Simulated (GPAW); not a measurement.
Consider BaBiO3 (Pm-3m).

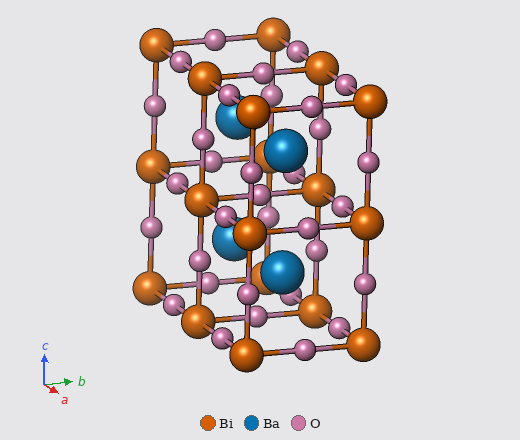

The structure (bismuth orange, barium blue, oxygen pink). 2×1×2 cells are drawn. Some periodic images of atoms are drawn too.

```cif
data_structure
_symmetry_space_group_name_H-M 'P 1'
_symmetry_Int_Tables_number 1
_cell_length_a 4.4281
_cell_length_b 4.4281
_cell_length_c 4.4281
_cell_angle_alpha 90.000
_cell_angle_beta 90.000
_cell_angle_gamma 90.000
_cell_volume 86.83
loop_
_atom_site_label
_atom_site_type_symbol
_atom_site_fract_x
_atom_site_fract_y
_atom_site_fract_z
_atom_site_occupancy
Bi1 Bi 0.00000 0.00000 0.00000 1
Ba2 Ba 0.50000 0.50000 0.50000 1
O3 O 0.00000 0.00000 0.50000 1
O4 O 0.50000 0.00000 0.00000 1
O5 O 0.00000 0.50000 0.00000 1
```

Absorber: atom 3, with 2 Bi at 2.21 Å (linear, site symmetry 4/mmm). Method: GPAW, LDA, excited-electron core hole (neutral cell), 20-atom cell with 7.7 Å between holes, 5×5×5 k points, dipole transitions, Gaussian full width 0.9 eV up to 4 eV, rising linearly to 3.5 eV at 25 eV, without spin-orbit coupling.

Q: What does the O K edge look like?

Main maxima up to 24 eV above the zero (height): 0.3 eV (0.41), 3.9 eV (2.85), 4.9 eV (3.08), 7.3 eV (1.28), 10.5 eV (1.01) and 14.7 eV (1.01). A K edge sees empty p states on the absorber. The total-energy difference is 532.59 eV. One term is added: -8.83 eV, since the hole is spin-paired here and a spin-polarised one costs that much less in the free atom (computed apart). The photon energy is then 523.76 eV. The functional leaves an error in such absolute values: in the free atom LDA prices this hole 4.1 eV below PBE (computed apart), and PBE is itself good to a few eV.

The O K spectrum (energy from the lowest empty level; intensity scaled to a mean of 1 over the first 20 eV):

```
E (eV)  intensity
  -2.0       0.00
  -0.5       0.06
   1.0       0.24
   2.5       0.32
   4.0       2.84
   5.5       2.46
   7.0       1.23
   8.5       0.73
  10.0       0.93
  11.5       0.74
  13.0       0.60
  14.5       1.00
  16.0       0.77
  17.5       0.58
  19.0       0.67
  20.5       0.82
  22.0       0.92
  23.5       1.16
  25.0       1.57
  26.5       1.70
  28.0       1.28
  29.5       0.84
  31.0       0.80
```

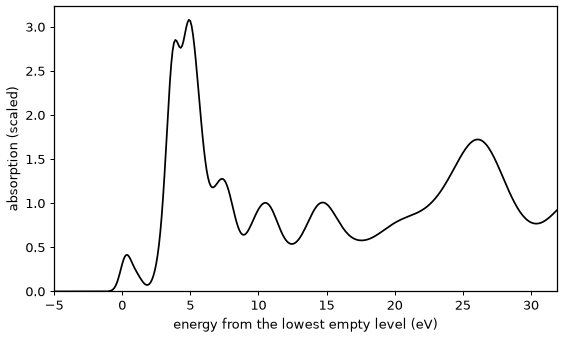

The O K edge.

The primitive cell holds an odd number of electrons, so a spin-paired run has to come out metallic; that is right for a metal, but some such compounds are magnetic or distorted insulators. The structure is a computed Materials Project entry and may be a hypothetical form.

Measured cost of the runs behind these results (GPAW, LDA, BaBiO3, cutoff 500 eV), all on 4 MPI ranks of Arm Neoverse V2, shared host:

| run | atoms | k-mesh | spectrum's k-mesh | empty bands | core hole | wall time |
| --- | --- | --- | --- | --- | --- | --- |
| SCF | 5 | 6×6×6 | – | – | – | 13 s |
| core-level spectrum | 20 | 4×4×4 | 5×5×5 | 209 | XCH | 12 min |

[Banner, clock and machine lines of the logs are left out without a mark of their own.]

[Logs are printed without paths, hosts, clocks, repeated set-up lines and the standing remarks that a program may print on its own settings, such as how far it seeks lower states.]

[Hosts, paths, dates, database ids (printed as entryN), source tags and the programs' standing remarks are cut or masked in the printed files.]

[Lists of maxima count a maximum above −3 eV only where it reaches 4 % of the highest in the window and stands out from its surroundings by 2 % of it (1.5 % where it reaches 55 %); shoulders and weaker maxima are passed over, and of the rest the first, up to two pre-edge ones and the few strongest are named.]
